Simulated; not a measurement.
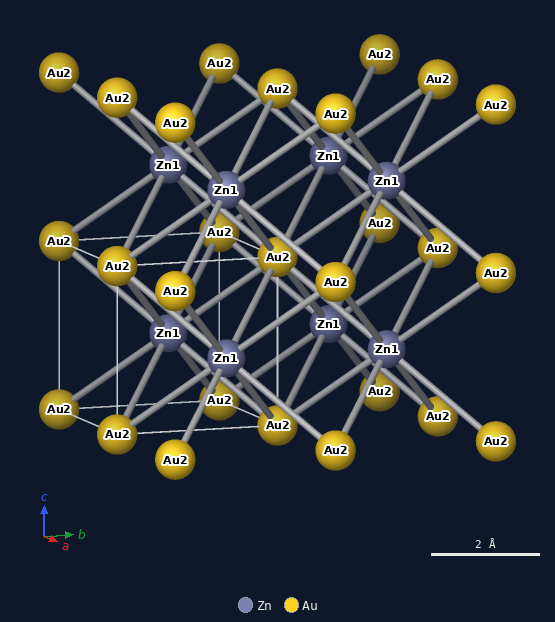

*The starting structure (ball-and-stick view of the cell of the calculation, repeated 2 × 2 × 2, seen slightly off an axis; atoms are numbered from 1 in the order of the input). An atom can appear more than once, as a periodic image.*

Near neighbours in the periodic cell (some may lie outside the picture): Zn has 8 Au at 2.76 Å; Au has 8 Zn at 2.76 Å.

# Geometry relaxation of ZnAu (part 1 of 2)

System: ZnAu (2 atoms in the cell).
Method: DFT PBE+D3(BJ), scalar-relativistic, plane waves, PAW, no spin polarisation.

The structure derives from an entry of the Crystallography Open Database. It belongs to a series of runs on one base structure; here: relaxed again under DFT PBE+D3(BJ), scalar-relativistic, plane waves, PAW. Figures and captions count atoms from 1; the log counts them from 0 in places.

## The program's output
```
Engine: dft, aarch64-unknown-linux-gnu
Pseudopotentials: kind: paw
Pseudopotential: Zn, paw, valence charge 12, recommended cutoff 420 eV (normal), Zn.paw
Pseudopotential: Au, paw, valence charge 19, recommended cutoff 420 eV (normal), Au.paw
Functional definition: PBE
  parameter kappa = 0.804
  parameter beta = 0.06672455060314922
  exchange = pbe_x(kappa = kappa, mu = beta*pi^2/3)
  correlation = pbe_c(beta = beta)
Crystal: 2 atoms, lattice volume = 32.361 Å³
Basis set: ecut = 420 eV, 619 PW (Γ), exchange–correlation on 48×48×48 points (8 copies of the dense FFT grid, shifted against one another)
Bands: 20, of which v1, the nominal top of the filled ones, is band 16 counted from 1 (15 counted from 0)
Symmetry: 48 space group operations
Space group: Pm-3m (ITA 221), of the structure as read, at distance tolerance 3.2e-5 Å
k-points: 120 of 2744
Non-local potential: Zn, projectors of the file, l = 0: 2, l = 1: 2, l = 2: 3, l = 3: 1
Non-local potential: Au, projectors of the file, l = 0: 3, l = 1: 2, l = 2: 2, l = 3: 1
PAW form: soft (Blöchl's): semilocal exchange-correlation on the pseudo side does not see the compensation charge
PAW one-centre angular grid: Zn, 590 points (default); XC on 64 Gauss nodes
PAW one-centre angular grid: Au, 590 points (default); XC on 64 Gauss nodes
Initial density: superposition of atomic densities (neutral atoms: chi_scale 0, normalization atom), corrected by the library's trained network
Initial wavefunctions: pseudopotential atomic-orbital guess
Functional: x = pbe(κ = 0.804, μ = 0.2195149727645171), c = pbe(β = 0.06672455060314922)
SCF iter   1: F=—  HF=-16469.830627 eV  |F-HF|=—  |Δ(HF+E_count)|=         —  Δρ=1.68e-3  dr2=8.15e-4  ethr=1.77e-3  ⟨swp⟩=5.2  Hψ=10045  notcnv=0
preconditioner: auto → none  [metal: Δε(μ)=0.024 eV  Ē_g=12.452 eV  σ=0.100 eV  W_gap=0.14  n_scr=6 (ndim 8)  ℏωp=31.3 eV  f_vac=0.000  D(μ)=0.73/eV (n_scr^D=6)  sad-step TF]
SCF iter   2: F=—  HF=-16469.831578 eV  |F-HF|=—  |Δ(HF+E_count)|=   9.50e-4  Δρ=7.97e-4  dr2=1.20e-4  ethr=2.63e-6  ⟨swp⟩=2.2  Hψ=4943  notcnv=0
SCF iter   3: F=—  HF=-16469.831624 eV  |F-HF|=—  |Δ(HF+E_count)|=   4.60e-5  Δρ=1.80e-4  dr2=3.83e-6  ethr=3.87e-7  ⟨swp⟩=2.0  Hψ=2955  notcnv=0
SCF iter   4: F=—  HF=-16469.831624 eV  |F-HF|=—  |Δ(HF+E_count)|=   3.33e-7  Δρ=5.81e-5  dr2=5.58e-7  ethr=1.24e-8  ⟨swp⟩=2.0  Hψ=4190  notcnv=0
SCF iter   5: F=—  HF=-16469.831624 eV  |F-HF|=—  |Δ(HF+E_count)|=   1.99e-7  Δρ=3.28e-5  dr2=3.35e-7  ethr=1.80e-9  ⟨swp⟩=2.0  Hψ=3665  notcnv=0
SCF iter   6: F=-16469.831624 eV  HF=-16469.831624 eV  |F-HF|=6.90e-9  |Δ(HF+E_count)|=   1.02e-7  Δρ=6.23e-6  dr2=1.37e-8  ethr=3.23e-10  ⟨swp⟩=7.0  Hψ=15492  notcnv=0
SCF 1 converged in 6 iterations: F = -16469.831624 eV  dr2 = 1.37e-8
  greatest PAW one-centre occupation: 1.000 electrons in one spin orbital (limit 2), on the Au atom at site 1 (counted from 0), in its partial waves of l = 0
relax step   1: F+E_penalty+E_count = -16469.83162369 eV  Δ(F+E_penalty+E_count) = +0.000e0 eV  max|allowed force component| = 3.911e-29 eV/Å  Δτ_max = 0.0000 Å  P = -5.390 GPa  Ω = 32.361 Å³  (6 SCF iters, dr2 threshold 1.00e-7 eV, accepted)
Crystal: 2 atoms, lattice volume = 30.042 Å³
Basis set: ecut = 420 eV, 587 PW (Γ), exchange–correlation on 48×48×48 points (8 copies of the dense FFT grid, shifted against one another)
Initial density: handed on by an earlier stage of this run
Initial wavefunctions: those handed on with the density
iter 1 solved again at ethr=1.27e-4 eV; its pass at ethr=3.10e-3 eV (dr2=3.94e-2 eV) is discarded
SCF iter   1: F=—  HF=-16469.858309 eV  |F-HF|=—  |Δ(HF+E_count)|=         —  Δρ=8.87e-3  dr2=3.98e-2  ethr=1.27e-4  ⟨swp⟩=1.0  Hψ=13082  notcnv=0
preconditioner: auto → none  [metal: Δε(μ)=0.080 eV  Ē_g=13.077 eV  σ=0.100 eV  W_gap=0.38  n_scr=6 (ndim 8)  ℏωp=32.5 eV  f_vac=0.000  D(μ)=0.76/eV (n_scr^D=6)]
SCF iter   2: F=—  HF=-16469.851375 eV  |F-HF|=—  |Δ(HF+E_count)|=   6.93e-3  Δρ=7.70e-3  dr2=1.54e-2  ethr=1.27e-4  ⟨swp⟩=2.4  Hψ=4317  notcnv=0
SCF iter   3: F=—  HF=-16469.846838 eV  |F-HF|=—  |Δ(HF+E_count)|=   4.54e-3  Δρ=1.68e-3  dr2=4.19e-4  ethr=4.98e-5  ⟨swp⟩=2.8  Hψ=4877  notcnv=0  defer=18
SCF iter   4: F=—  HF=-16469.846757 eV  |F-HF|=—  |Δ(HF+E_count)|=   8.17e-5  Δρ=8.72e-4  dr2=1.06e-4  ethr=1.35e-6  ⟨swp⟩=2.0  Hψ=4086  notcnv=0  defer=18
SCF iter   5: F=—  HF=-16469.846727 eV  |F-HF|=—  |Δ(HF+E_count)|=   2.91e-5  Δρ=1.48e-4  dr2=2.90e-6  ethr=3.43e-7  ⟨swp⟩=2.0  Hψ=3099  notcnv=0  defer=18
SCF iter   6: F=-16469.846728 eV  HF=-16469.846728 eV  |F-HF|=5.42e-8  |Δ(HF+E_count)|=   6.04e-7  Δρ=1.45e-5  dr2=7.01e-8  ethr=6.45e-10  ⟨swp⟩=7.6  Hψ=16430  notcnv=0
SCF 2 converged in 6 iterations: F = -16469.846728 eV  dr2 = 7.01e-8
relax step   2: F+E_penalty+E_count = -16469.84672802 eV  Δ(F+E_penalty+E_count) = -1.510e-2 eV  max|allowed force component| = 4.700e-30 eV/Å  Δτ_max = 0.0000 Å  P = +4.285 GPa  Ω = 30.042 Å³  energy of the carried Pulay correction = +1.385e-3 eV  (6 SCF iters, dr2 threshold 2.00e-7 eV, accepted)
Crystal: 2 atoms, lattice volume = 31.026 Å³
iter 1 solved again at ethr=2.41e-5 eV; its pass at ethr=3.10e-3 eV (dr2=7.47e-3 eV) is discarded
SCF iter   1: F=—  HF=-16469.859840 eV  |F-HF|=—  |Δ(HF+E_count)|=         —  Δρ=3.82e-3  dr2=7.84e-3  ethr=2.41e-5  ⟨swp⟩=1.0  Hψ=12838  notcnv=0
preconditioner: auto → none  [metal: Δε(μ)=0.048 eV  Ē_g=12.796 eV  σ=0.100 eV  W_gap=0.27  n_scr=6 (ndim 8)  ℏωp=32.0 eV  f_vac=0.000  D(μ)=0.75/eV (n_scr^D=6)]
SCF iter   2: F=—  HF=-16469.858464 eV  |F-HF|=—  |Δ(HF+E_count)|=   1.38e-3  Δρ=3.37e-3  dr2=3.07e-3  ethr=2.41e-5  ⟨swp⟩=2.5  Hψ=3995  notcnv=0
SCF iter   3: F=—  HF=-16469.857569 eV  |F-HF|=—  |Δ(HF+E_count)|=   8.94e-4  Δρ=7.44e-4  dr2=9.04e-5  ethr=9.91e-6  ⟨swp⟩=2.4  Hψ=3977  notcnv=0
SCF iter   4: F=—  HF=-16469.857547 eV  |F-HF|=—  |Δ(HF+E_count)|=   2.29e-5  Δρ=3.75e-4  dr2=2.11e-5  ethr=2.92e-7  ⟨swp⟩=2.1  Hψ=4542  notcnv=0
SCF iter   5: F=—  HF=-16469.857541 eV  |F-HF|=—  |Δ(HF+E_count)|=   5.12e-6  Δρ=6.27e-5  dr2=5.39e-7  ethr=6.79e-8  ⟨swp⟩=2.0  Hψ=3111  notcnv=0
SCF iter   6: F=-16469.857542 eV  HF=-16469.857542 eV  |F-HF|=2.29e-10  |Δ(HF+E_count)|=   8.23e-8  Δρ=5.35e-6  dr2=3.04e-9  ethr=6.45e-10  ⟨swp⟩=9.0  Hψ=16253  notcnv=0
SCF 3 converged in 6 iterations: F = -16469.857542 eV  dr2 = 3.04e-9
relax step   3: F+E_penalty+E_count = -16469.85754152 eV  Δ(F+E_penalty+E_count) = -1.081e-2 eV  max|allowed force component| = 1.808e-30 eV/Å  Δτ_max = 0.0000 Å  P = -0.409 GPa  Ω = 31.026 Å³  energy of the carried Pulay correction = +7.845e-4 eV  (6 SCF iters, dr2 threshold 2.00e-7 eV, accepted)
Crystal: 2 atoms, lattice volume = 30.938 Å³
iter 1 solved again at ethr=1.62e-7 eV; its pass at ethr=3.10e-3 eV (dr2=5.03e-5 eV) is discarded
SCF iter   1: F=—  HF=-16469.857735 eV  |F-HF|=—  |Δ(HF+E_count)|=         —  Δρ=3.40e-4  dr2=6.15e-5  ethr=1.62e-7  ⟨swp⟩=2.1  Hψ=12431  notcnv=0
preconditioner: auto → none  [metal: Δε(μ)=0.034 eV  Ē_g=12.820 eV  σ=0.100 eV  W_gap=0.19  n_scr=6 (ndim 8)  ℏωp=32.0 eV  f_vac=0.000  D(μ)=0.76/eV (n_scr^D=6)]
SCF iter   2: F=—  HF=-16469.857722 eV  |F-HF|=—  |Δ(HF+E_count)|=   1.28e-5  Δρ=2.99e-4  dr2=2.43e-5  ethr=1.62e-7  ⟨swp⟩=2.5  Hψ=3880  notcnv=0
SCF iter   3: F=—  HF=-16469.857715 eV  |F-HF|=—  |Δ(HF+E_count)|=   7.08e-6  Δρ=6.42e-5  dr2=6.61e-7  ethr=7.85e-8  ⟨swp⟩=2.2  Hψ=3602  notcnv=0
SCF iter   4: F=-16469.857715 eV  HF=-16469.857715 eV  |F-HF|=1.34e-7  |Δ(HF+E_count)|=   1.47e-7  Δρ=3.25e-5  dr2=1.56e-7  ethr=6.45e-10  ⟨swp⟩=8.6  Hψ=16735  notcnv=0
SCF 4 converged in 4 iterations: F = -16469.857715 eV  dr2 = 1.56e-7
relax step   4: F+E_penalty+E_count = -16469.85771473 eV  Δ(F+E_penalty+E_count) = -1.732e-4 eV  max|allowed force component| = 3.287e-30 eV/Å  Δτ_max = 0.0000 Å  P = -0.027 GPa  Ω = 30.938 Å³  energy of the carried Pulay correction = +8.376e-4 eV  (4 SCF iters, dr2 threshold 2.00e-7 eV, accepted)
Initial wavefunctions: pseudopotential atomic-orbital guess (no wavefunctions were taken with the density)
iter 1 solved again at ethr=2.86e-8 eV; its pass at ethr=3.10e-3 eV (dr2=8.86e-6 eV) is discarded
SCF iter   1: F=—  HF=-16469.856842 eV  |F-HF|=—  |Δ(HF+E_count)|=         —  Δρ=1.21e-4  dr2=1.37e-6  ethr=2.86e-8  ⟨swp⟩=3.0  Hψ=17151  notcnv=0
SCF iter   2: F=—  HF=-16469.856846 eV  |F-HF|=—  |Δ(HF+E_count)|=   3.68e-6  Δρ=1.07e-4  dr2=1.54e-6  ethr=4.40e-9  ⟨swp⟩=2.1  Hψ=3771  notcnv=0
SCF iter   3: F=—  HF=-16469.856846 eV  |F-HF|=—  |Δ(HF+E_count)|=   5.50e-7  Δρ=6.40e-5  dr2=8.59e-7  ethr=4.40e-9  ⟨swp⟩=2.0  Hψ=3737  notcnv=0
SCF iter   4: F=—  HF=-16469.856846 eV  |F-HF|=—  |Δ(HF+E_count)|=   5.36e-7  Δρ=9.46e-6  dr2=2.62e-8  ethr=2.77e-9  ⟨swp⟩=2.0  Hψ=3703  notcnv=0
SCF iter   5: F=—  HF=-16469.856846 eV  |F-HF|=—  |Δ(HF+E_count)|=   5.17e-9  Δρ=3.12e-6  dr2=1.14e-9  ethr=8.46e-11  ⟨swp⟩=2.0  Hψ=3071  notcnv=0
SCF iter   6: F=-16469.856846 eV  HF=-16469.856846 eV  |F-HF|=1.82e-11  |Δ(HF+E_count)|=  7.82e-10  Δρ=1.84e-7  dr2=3.21e-12  ethr=1.00e-12  ⟨swp⟩=4.1  Hψ=12166  notcnv=0
SCF 5 converged in 6 iterations: F = -16469.856846 eV  dr2 = 3.21e-12
relax step   5: F+E_penalty+E_count = -16469.85684590 eV  Δ(F+E_penalty+E_count) = +8.688e-4 eV  max|allowed force component| = 3.123e-30 eV/Å  Δτ_max = 0.0000 Å  P = -0.020 GPa  Ω = 30.938 Å³  stress off target by 2.02e-2 GPa  SCF on the basis re-selected at this cell (its energy is not comparable with the rows above)  (6 SCF iters)
```

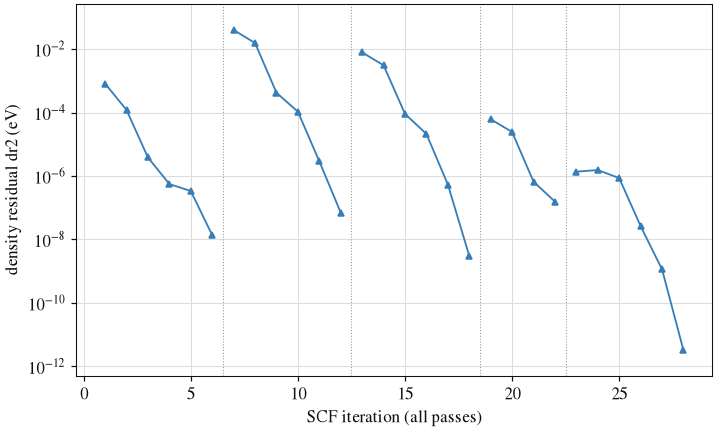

*Convergence of the self-consistent field: density residual dr2 against the SCF iteration. The dotted lines part the SCF passes of the relaxation: geometry steps, rejected trials and re-solves on a re-selected basis.*

The 5 passes take 4 to 6 iterations each, 28 in all.

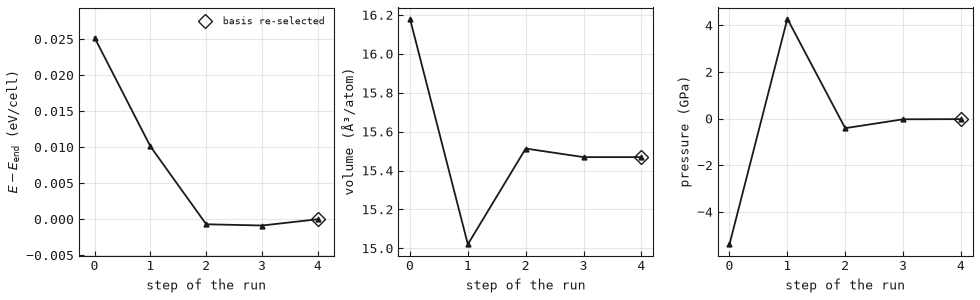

*Progress of the relaxation, step by step (the first geometry is step 0 here and step 1 in the log).*

The PBE+D3(BJ) cell relaxation behind this (2 atoms in its input) took 19 s of wall time on one thread of Arm Neoverse V2, with a peak memory of 0.37 GiB. The command was `dft run input.yaml --threads 1 --pin off --max-ram 2560MiB --backend cpu --events-out ev --progress --plain --runs-dir out`. The host was shared, so the time is rough. The program was a development build.
